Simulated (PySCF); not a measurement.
# (Z)-2-Butenenitrile: NMR shifts and electronic excitations in gas and solvents

Aim: compute the NMR shifts and electronic excitations of (Z)-2-Butenenitrile (`C/C=C\C#N`), and see what a dielectric continuum does where one was used.

Programs: PySCF 2.14.0, with density-fitted response routines of our own. Each step states its level of theory. These are calculated values for one molecule, in the gas phase or a continuum, unless marked as measured. Atoms count from 0, in the outputs and in this text.

**Measured values to compare with.**

From NIST CCCBDB Release 22 (SRD 101), experimental dipoles, for the gas: dipole moment 4.08 D.

How close the calculation comes is told below.

## Step 1: The molecule as given

10 atoms, charge 0, multiplicity 1; geometry from: GFN2-xTB. The atoms were then displaced at random by about 0.01 Å, so the start is not that level's minimum.

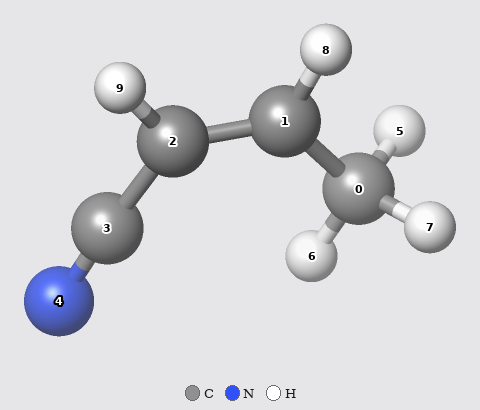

As it starts; carbon grey, nitrogen blue, hydrogen white, atoms numbered.

## Step 2: Relaxing the molecule at PBE0-D3(BJ)/def2-TZVP

What the job is given:

```
{"job": {"xc": "PBE0", "basis": "def2-TZVP", "d3": "d3bj", "grid": 2, "shake": 0.01, "kind": "geom"}, "charge": 0, "multiplicity": 1}
C     -1.181320    -0.428150     0.268420
C     -0.192740     0.671440     0.385770
C      1.029150     0.616510    -0.117550
C      1.578020    -0.489200    -0.823500
N      1.961630    -1.393140    -1.413140
H     -1.519220    -0.726500     1.252830
H     -0.798580    -1.255240    -0.286710
H     -2.072410    -0.018020    -0.250520
H     -0.500970     1.568600     0.943350
H      1.746890     1.432780     0.020000
```

Started as:

```sh
$ OMP_NUM_THREADS=1 python probes_run.py task.json out
```

The driver reads the jobs from task.json and runs them one after another.

Log:

```text
step   0  E = -209.97547346  max force = 0.027877
step   1  E = -209.97555029  max force = 0.011318
step   2  E = -209.97634116  max force = 0.006465
step   3  E = -209.97730116  max force = 0.003725
step   4  E = -209.97734274  max force = 0.005012
step   5  E = -209.97753853  max force = 0.001089
step   6  E = -209.97757976  max force = 0.000683
step   7  E = -209.97765767  max force = 0.001381
step   8  E = -209.97770176  max force = 0.001387
step   9  E = -209.97773026  max force = 0.000754
step  10  E = -209.97773679  max force = 0.000254
optimisation converged
```

Wall time 2 min (1 thread of Arm Neoverse V1, shared host); peak memory 0.91 GiB.

The steps of the relaxation:

```
step  energy from step 0 (eV)  largest force component (eV/Å)
   0                   0.0000                          1.4335
   1                  -0.0021                          0.5820
   2                  -0.0236                          0.3324
   3                  -0.0497                          0.1915
   4                  -0.0509                          0.2577
   5                  -0.0562                          0.0560
   6                  -0.0573                          0.0351
   7                  -0.0594                          0.0710
   8                  -0.0606                          0.0713
   9                  -0.0614                          0.0388
  10                  -0.0616                          0.0131
```

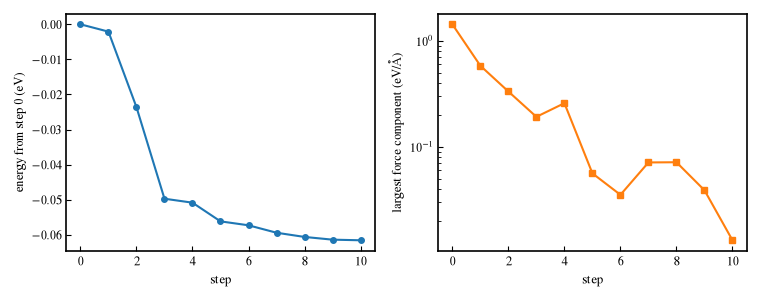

Energy and force, step by step.

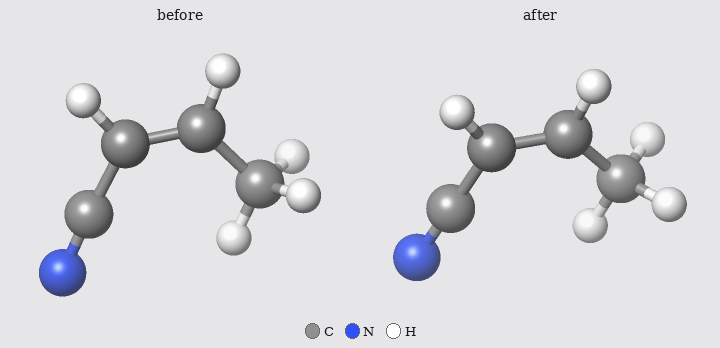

Before and after, at one scale.

Distances of close pairs at the start and the end, largest changes first:

```
 bond  before (Å)  after (Å)  change (Å)
C0–H6       1.067      1.090      +0.023
C0–H7       1.110      1.094      -0.015
C1–H8       1.100      1.086      -0.014
C1–C2       1.323      1.335      +0.012
C2–H9       1.096      1.084      -0.012
C0–H5       1.083      1.094      +0.011
C3–N4       1.145      1.153      +0.007
C0–C1       1.483      1.482      -0.001
```

The final coordinates are the input of the step that follows.

```
                         at the end point                 value
  point group (found at 0.08 Å tolerance)                    Cs
rotational constants (GHz, main isotopes)  12.135, 3.521, 2.775
                        dipole moment (D)                  4.31
```

## Step 3: NMR shieldings: PBE0/pcSseg-2

What the job is given:

```
{"job": {"kind": "nmr", "xc": "PBE0", "basis": "pcSseg-2"}, "charge": 0, "multiplicity": 1}
C     -1.001746    -0.727354     0.580334
C     -0.192162     0.492993     0.351471
C      1.024331     0.534122    -0.196724
C      1.707574    -0.631094    -0.640416
N      2.273465    -1.568086    -1.001444
H     -1.238955    -0.831935     1.643385
H     -0.488042    -1.628477     0.244820
H     -1.958533    -0.651891     0.054700
H     -0.628497     1.439401     0.658567
H      1.547622     1.473856    -0.328623
```

Method: GIAO PBE0/pcSseg-2 NMR shielding, non-relativistic, gas phase.

Log:

```text
coarse grid: 8512 points
cycle   1  E = -209.9198074916  dE =  5.565e-01  |g| = 4.354e-01  |ddm| = 2.203e+00
cycle   2  E = -209.8066985725  dE =  1.131e-01  |g| = 8.422e-01  |ddm| = 1.151e+00
cycle   3  E = -209.9623360517  dE = -1.556e-01  |g| = 1.434e-01  |ddm| = 7.686e-01
cycle   4  E = -209.9670127046  dE = -4.677e-03  |g| = 3.294e-02  |ddm| = 1.038e-01
cycle   5  E = -209.9672673358  dE = -2.546e-04  |g| = 5.650e-03  |ddm| = 2.761e-02
cycle   6  E = -209.9672734127  dE = -6.077e-06  |g| = 2.586e-03  |ddm| = 7.103e-03
final grid: 82688 points
cycle   7  E = -209.9718540437  dE = -6.496e-05  |g| = 7.576e-03  |ddm| = 5.005e-02
cycle   8  E = -209.9718386484  dE =  1.540e-05  |g| = 1.076e-02  |ddm| = 1.309e-02
cycle   9  E = -209.9718679826  dE = -2.933e-05  |g| = 1.731e-03  |ddm| = 7.641e-03
cycle  10  E = -209.9718687324  dE = -7.498e-07  |g| = 2.772e-04  |ddm| = 1.434e-03
cycle  11  E = -209.9718687342  dE = -1.824e-09  |g| = 2.722e-04  |ddm| = 3.748e-04
cycle  12  E = -209.9718687497  dE = -1.553e-08  |g| = 4.601e-05  |ddm| = 1.966e-04
cycle  13  E = -209.9718687502  dE = -4.594e-10  |g| = 7.306e-06  |ddm| = 3.403e-05
converged SCF energy = -209.9718687502

GIAO shielding tensors (ppm)
atom      isotropic    diamagn.    paramagn.     s11        s22        s33       span
  0 C      165.074     241.175     -76.101    146.875    166.201    182.146     35.271
  1 C       21.052     254.603    -233.551   -117.238     15.195    165.200    282.438
  2 C       76.133     253.906    -177.773    -29.575    106.020    151.955    181.531
  3 C       62.291     262.542    -200.251    -53.227    -52.071    292.171    345.398
  4 N      -59.553     336.184    -395.738   -217.841   -181.763    220.944    438.785
  5 H       29.646      28.872       0.774     26.249     26.975     35.714      9.464
  6 H       28.755      30.963      -2.209     24.898     29.111     32.255      7.356
  7 H       29.646      29.338       0.308     26.253     26.971     35.715      9.462
  8 H       24.701      31.685      -6.984     22.428     23.689     27.988      5.560
  9 H       26.061      29.939      -3.878     23.013     26.301     28.869      5.856
```

It took 22 s on 1 thread of Arm Neoverse V1, shared host; peak memory 1.1 GiB.

The references, computed at this level on geometries of the same kind, shield at (ppm): 1H TMS 31.52, 13C TMS 186.0, 15N NH3 263.8. Their shielding less the atom's gives the shift. The references are single molecules in the gas phase, so shifts against H2O, NH3, PH3, H3PO4 or CFCl3 are not on the usual liquid scales and can be off by tens of ppm. Atoms listed in one row are averaged.

```
     atoms                           environment  σ (ppm)  δ (ppm)
        C1                             alkene CH     21.1    165.0
        C3                        nitrile carbon     62.3    123.7
        C2                             alkene CH     76.1    109.9
        C0                 allylic methyl carbon    165.1     21.0
        H8              hydrogen on an alkene CH    24.70     6.82
        H9              hydrogen on an alkene CH    26.06     5.46
H5, H6, H7  hydrogen on an allylic methyl carbon    29.35     2.17
        N4                      nitrile nitrogen    -59.6    323.3
```

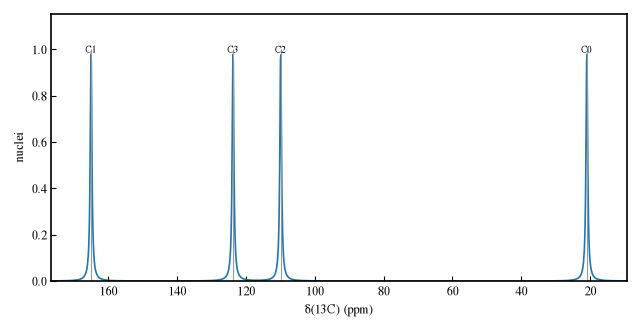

13C lines at the computed shifts, without couplings. Lines are broadened to a width of 0.58 ppm (Lorentzian).

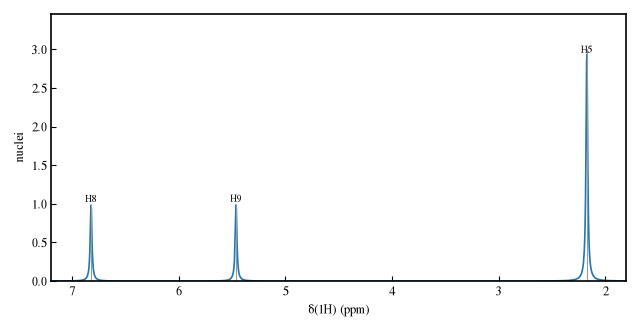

1H lines at the computed shifts, without couplings. Lines are broadened to a width of 0.02 ppm (Lorentzian).

Charges from the same density, by scheme (e):

```
atoms  Mulliken    IAO  Hirshfeld  ESP fit
   C0      0.01  -0.44      -0.12    -0.45
   C1     -0.05  -0.07       0.00     0.23
   C2     -0.08  -0.22      -0.04    -0.62
   C3      0.02   0.14       0.08     0.60
   N4     -0.15  -0.25      -0.23    -0.53
```

ESP fit charges:

```
atom  value (e)
  C0      -0.45
  C1       0.23
  C2      -0.62
  C3       0.60
  N4      -0.53
  H5       0.14
  H6       0.16
  H7       0.14
  H8       0.08
  H9       0.25
```

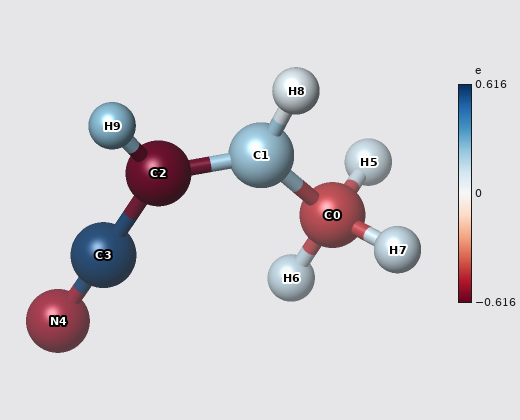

ESP fit charges, as colours on the atoms.

Mayer bond orders: C0–C1 1.03, C1–C2 1.80, C2–C3 1.01, C3–N4 2.99.

## Step 4: Nuclear shieldings: KT3/pcSseg-2

Same as in step 3 but for these lines:

```diff
@@ -1,2 +1,2 @@
-{"job": {"kind": "nmr", "xc": "PBE0", "basis": "pcSseg-2"}, "charge": 0, "multiplicity": 1}
+{"job": {"kind": "nmr", "xc": "KT3", "basis": "pcSseg-2", "pop": false}, "charge": 0, "multiplicity": 1}
 C     -1.001746    -0.727354     0.580334
```

With the program's defaults for keys left out, this is: GIAO KT3/pcSseg-2 NMR shielding, non-relativistic, gas phase.

Log:

```text
coarse grid: 8512 points
cycle   1  E = -213.5191220076  dE =  4.623e-01  |g| = 5.360e-01  |ddm| = 2.494e+00
cycle   2  E = -213.2642650172  dE =  2.549e-01  |g| = 1.137e+00  |ddm| = 1.822e+00
cycle   3  E = -213.5573638403  dE = -2.931e-01  |g| = 3.780e-01  |ddm| = 1.428e+00
cycle   4  E = -213.5923121744  dE = -3.495e-02  |g| = 4.029e-02  |ddm| = 2.301e-01
cycle   5  E = -213.5924870489  dE = -1.749e-04  |g| = 2.888e-02  |ddm| = 5.044e-02
cycle   6  E = -213.5926814653  dE = -1.944e-04  |g| = 1.289e-02  |ddm| = 3.058e-02
cycle   7  E = -213.5927287851  dE = -4.732e-05  |g| = 1.164e-03  |ddm| = 9.418e-03
cycle   8  E = -213.5927290850  dE = -3.000e-07  |g| = 4.527e-04  |ddm| = 1.439e-03
final grid: 82688 points
cycle   9  E = -213.6025242233  dE = -3.045e-04  |g| = 3.102e-03  |ddm| = 2.388e-01
cycle  10  E = -213.6025228079  dE =  1.415e-06  |g| = 3.492e-03  |ddm| = 6.851e-03
cycle  11  E = -213.6025230628  dE = -2.549e-07  |g| = 3.255e-03  |ddm| = 4.709e-03
cycle  12  E = -213.6025254822  dE = -2.419e-06  |g| = 5.535e-04  |ddm| = 1.997e-03
cycle  13  E = -213.6025255506  dE = -6.841e-08  |g| = 1.373e-04  |ddm| = 5.127e-04
cycle  14  E = -213.6025255546  dE = -4.053e-09  |g| = 5.477e-05  |ddm| = 1.231e-04
cycle  15  E = -213.6025255555  dE = -8.906e-10  |g| = 1.542e-05  |ddm| = 5.521e-05
converged SCF energy = -213.6025255555

GIAO shielding tensors (ppm)
atom      isotropic    diamagn.    paramagn.     s11        s22        s33       span
  0 C      162.021     242.479     -80.458    143.949    162.430    179.684     35.735
  1 C       31.857     255.741    -223.885    -92.257     27.943    159.883    252.140
  2 C       83.100     256.693    -173.593     -8.067    109.762    147.605    155.672
  3 C       69.589     261.331    -191.742    -38.889    -35.709    283.364    322.252
  4 N      -37.665     335.966    -373.631   -185.035   -149.918    221.960    406.995
  5 H       29.714      29.120       0.594     26.381     27.254     35.509      9.128
  6 H       28.880      32.066      -3.185     25.227     29.338     32.076      6.849
  7 H       29.714      29.817      -0.102     26.383     27.251     35.510      9.127
  8 H       25.081      31.324      -6.243     23.150     24.102     27.993      4.843
  9 H       26.287      29.310      -3.022     23.190     26.736     28.937      5.747
```

Run time: 30 s. Hardware: 1 thread of Arm Neoverse V1, shared host; peak memory 0.94 GiB.

In short: δ C1 151.4, C3 113.6, C2 100.1, C0 21.2, H8 6.55, H9 5.34 ppm.

## Step 5: Nuclear shieldings: wB97X-D/pcSseg-2

Same as in step 4 but for these lines:

```diff
@@ -1,2 +1,2 @@
-{"job": {"kind": "nmr", "xc": "KT3", "basis": "pcSseg-2", "pop": false}, "charge": 0, "multiplicity": 1}
+{"job": {"kind": "nmr", "xc": "wB97X-D", "basis": "pcSseg-2", "pop": false}, "charge": 0, "multiplicity": 1}
 C     -1.001746    -0.727354     0.580334
```

Method: GIAO wB97X-D/pcSseg-2 NMR shielding, non-relativistic, gas phase.

Log:

```text
coarse grid: 8512 points
cycle   1  E = -210.0823453102  dE =  6.825e-01  |g| = 4.903e-01  |ddm| = 2.187e+00
cycle   2  E = -210.0162225452  dE =  6.612e-02  |g| = 7.815e-01  |ddm| = 9.177e-01
cycle   3  E = -210.1446791438  dE = -1.285e-01  |g| = 4.597e-02  |ddm| = 5.674e-01
cycle   4  E = -210.1451498004  dE = -4.707e-04  |g| = 2.603e-02  |ddm| = 6.839e-02
cycle   5  E = -210.1453147442  dE = -1.649e-04  |g| = 5.593e-03  |ddm| = 2.432e-02
cycle   6  E = -210.1453220953  dE = -7.351e-06  |g| = 2.349e-03  |ddm| = 7.178e-03
final grid: 82688 points
cycle   7  E = -210.1526194220  dE = -1.746e-04  |g| = 6.062e-03  |ddm| = 6.002e-02
cycle   8  E = -210.1526198178  dE = -3.958e-07  |g| = 6.046e-03  |ddm| = 9.498e-03
cycle   9  E = -210.1526268868  dE = -7.069e-06  |g| = 1.586e-03  |ddm| = 5.133e-03
cycle  10  E = -210.1526273368  dE = -4.501e-07  |g| = 6.063e-04  |ddm| = 1.229e-03
cycle  11  E = -210.1526274180  dE = -8.120e-08  |g| = 1.573e-04  |ddm| = 4.833e-04
cycle  12  E = -210.1526274242  dE = -6.181e-09  |g| = 3.892e-05  |ddm| = 1.446e-04
cycle  13  E = -210.1526274247  dE = -4.889e-10  |g| = 9.326e-06  |ddm| = 6.577e-05
converged SCF energy = -210.1526274247

GIAO shielding tensors (ppm)
atom      isotropic    diamagn.    paramagn.     s11        s22        s33       span
  0 C      165.809     240.199     -74.390    148.739    166.185    182.502     33.763
  1 C       19.945     254.507    -234.562   -121.662     15.930    165.568    287.230
  2 C       74.958     253.233    -178.276    -34.718    107.110    152.481    187.200
  3 C       62.261     262.560    -200.299    -54.386    -54.067    295.236    349.623
  4 N      -57.837     334.669    -392.506   -218.659   -180.788    225.937    444.597
  5 H       29.791      28.866       0.925     26.418     27.096     35.859      9.441
  6 H       28.896      30.790      -1.894     24.990     29.239     32.460      7.470
  7 H       29.792      29.280       0.512     26.422     27.093     35.860      9.438
  8 H       24.800      31.734      -6.934     22.509     23.832     28.060      5.551
  9 H       26.200      29.983      -3.783     23.202     26.350     29.048      5.846
```

It took 26 s on 1 thread of Arm Neoverse V1, shared host; peak memory 1.1 GiB.

This run: δ C1 166.3, C3 124.0, C2 111.3, C0 20.5, H8 6.83, H9 5.43 ppm.

## Step 6: Shielding tensors: B97-2/pcSseg-2

Same as in step 5 but for these lines:

```diff
@@ -1,2 +1,2 @@
-{"job": {"kind": "nmr", "xc": "wB97X-D", "basis": "pcSseg-2", "pop": false}, "charge": 0, "multiplicity": 1}
+{"job": {"kind": "nmr", "xc": "B97-2", "basis": "pcSseg-2", "pop": false}, "charge": 0, "multiplicity": 1}
 C     -1.001746    -0.727354     0.580334
```

Level: GIAO B97-2/pcSseg-2 NMR shielding, non-relativistic, gas phase.

Log:

```text
coarse grid: 8512 points
cycle   1  E = -210.0984130464  dE =  5.347e-01  |g| = 4.505e-01  |ddm| = 2.211e+00
cycle   2  E = -209.9651552182  dE =  1.333e-01  |g| = 8.923e-01  |ddm| = 1.248e+00
cycle   3  E = -210.1426236263  dE = -1.775e-01  |g| = 1.614e-01  |ddm| = 8.685e-01
cycle   4  E = -210.1487012297  dE = -6.078e-03  |g| = 3.183e-02  |ddm| = 1.135e-01
cycle   5  E = -210.1489375926  dE = -2.364e-04  |g| = 6.590e-03  |ddm| = 2.806e-02
cycle   6  E = -210.1489455478  dE = -7.955e-06  |g| = 3.251e-03  |ddm| = 8.273e-03
cycle   7  E = -210.1489482465  dE = -2.699e-06  |g| = 8.388e-04  |ddm| = 2.845e-03
final grid: 82688 points
cycle   8  E = -210.1512013022  dE = -8.188e-05  |g| = 2.532e-03  |ddm| = 6.907e-02
cycle   9  E = -210.1512002670  dE =  1.035e-06  |g| = 3.234e-03  |ddm| = 4.228e-03
cycle  10  E = -210.1512024535  dE = -2.187e-06  |g| = 1.146e-03  |ddm| = 2.285e-03
cycle  11  E = -210.1512027070  dE = -2.535e-07  |g| = 4.151e-04  |ddm| = 9.114e-04
cycle  12  E = -210.1512027369  dE = -2.985e-08  |g| = 1.623e-04  |ddm| = 3.361e-04
cycle  13  E = -210.1512027437  dE = -6.889e-09  |g| = 1.953e-05  |ddm| = 1.267e-04
cycle  14  E = -210.1512027439  dE = -1.016e-10  |g| = 2.513e-06  |ddm| = 1.798e-05
converged SCF energy = -210.1512027439

GIAO shielding tensors (ppm)
atom      isotropic    diamagn.    paramagn.     s11        s22        s33       span
  0 C      164.290     241.882     -77.592    146.631    165.132    181.106     34.475
  1 C       23.894     255.030    -231.136   -111.171     18.963    163.891    275.061
  2 C       77.997     254.136    -176.139    -24.599    107.191    151.398    175.996
  3 C       63.915     263.054    -199.139    -50.057    -48.763    290.565    340.622
  4 N      -52.839     336.522    -389.361   -208.298   -173.352    223.131    431.429
  5 H       29.749      28.921       0.827     26.400     27.129     35.718      9.318
  6 H       28.874      31.211      -2.337     25.056     29.261     32.303      7.247
  7 H       29.749      29.450       0.300     26.404     27.125     35.719      9.316
  8 H       24.881      31.851      -6.970     22.675     23.895     28.075      5.400
  9 H       26.216      30.031      -3.815     23.182     26.498     28.966      5.784
```

Run time: 20 s. Hardware: 1 thread of Arm Neoverse V1, shared host; peak memory 1.1 GiB.

Key values: δ C1 161.5, C3 121.5, C2 107.4, C0 21.1, H8 6.75, H9 5.42 ppm.

## Step 7: NMR shieldings: WP04/pcSseg-2 in chloroform

Same as in step 6 but for these lines:

```diff
@@ -1,2 +1,2 @@
-{"job": {"kind": "nmr", "xc": "B97-2", "basis": "pcSseg-2", "pop": false}, "charge": 0, "multiplicity": 1}
+{"job": {"kind": "nmr", "xc": "WP04", "basis": "pcSseg-2", "pop": false, "solvent": "chloroform"}, "charge": 0, "multiplicity": 1}
 C     -1.001746    -0.727354     0.580334
```

With the program's defaults for keys left out, this is: GIAO WP04/pcSseg-2 NMR shielding, non-relativistic, IEF-PCM chloroform.

Log:

```text
coarse grid: 8512 points
cycle   1  E = -215.2176787982  dE =  4.788e-01  |g| = 6.683e-01  |ddm| = 2.161e+00
cycle   2  E = -214.9991367008  dE =  2.185e-01  |g| = 1.175e+00  |ddm| = 1.395e+00
cycle   3  E = -215.2925441813  dE = -2.934e-01  |g| = 3.404e-01  |ddm| = 9.665e-01
cycle   4  E = -215.3194675676  dE = -2.692e-02  |g| = 3.533e-02  |ddm| = 2.070e-01
cycle   5  E = -215.3197119575  dE = -2.444e-04  |g| = 1.494e-02  |ddm| = 3.801e-02
cycle   6  E = -215.3197587198  dE = -4.676e-05  |g| = 6.136e-03  |ddm| = 1.668e-02
cycle   7  E = -215.3197681258  dE = -9.406e-06  |g| = 1.714e-03  |ddm| = 4.952e-03
final grid: 82688 points
cycle   8  E = -215.3334856801  dE = -1.194e-04  |g| = 7.241e-03  |ddm| = 6.524e-02
cycle   9  E = -215.3334786212  dE =  7.059e-06  |g| = 8.953e-03  |ddm| = 1.219e-02
cycle  10  E = -215.3334968866  dE = -1.827e-05  |g| = 2.630e-03  |ddm| = 6.710e-03
cycle  11  E = -215.3334982893  dE = -1.403e-06  |g| = 8.014e-04  |ddm| = 1.798e-03
cycle  12  E = -215.3334983801  dE = -9.071e-08  |g| = 4.208e-04  |ddm| = 6.000e-04
cycle  13  E = -215.3334984216  dE = -4.157e-08  |g| = 8.820e-05  |ddm| = 3.015e-04
cycle  14  E = -215.3334984236  dE = -1.988e-09  |g| = 1.308e-05  |ddm| = 8.494e-05
cycle  15  E = -215.3334984237  dE = -3.706e-11  |g| = 2.173e-06  |ddm| = 1.146e-05
converged SCF energy = -215.3334984237

GIAO shielding tensors (ppm)
atom      isotropic    diamagn.    paramagn.     s11        s22        s33       span
  0 C      151.821     242.195     -90.373    133.760    152.326    169.378     35.617
  1 C        3.568     254.343    -250.775   -137.164     -5.921    153.788    290.951
  2 C       68.390     254.992    -186.601    -33.182     98.670    139.683    172.864
  3 C       49.741     261.997    -212.256    -68.683    -68.477    286.385    355.068
  4 N      -43.650     332.199    -375.850   -199.997   -158.657    227.703    427.700
  5 H       29.832      29.311       0.521     26.774     27.305     35.417      8.643
  6 H       29.308      32.011      -2.703     25.626     29.852     32.446      6.820
  7 H       29.832      29.864      -0.032     26.778     27.300     35.418      8.640
  8 H       24.933      31.296      -6.363     22.490     24.106     28.202      5.712
  9 H       26.442      29.531      -3.089     23.420     26.951     28.955      5.535
```

Run time: 21 s. Hardware: 1 thread of Arm Neoverse V1, shared host; peak memory 1.5 GiB.

Key values: δ C1 171.5, C3 125.4, C2 106.7, C0 23.3, H8 6.94, H9 5.43 ppm.

[end of part 1 of 2]
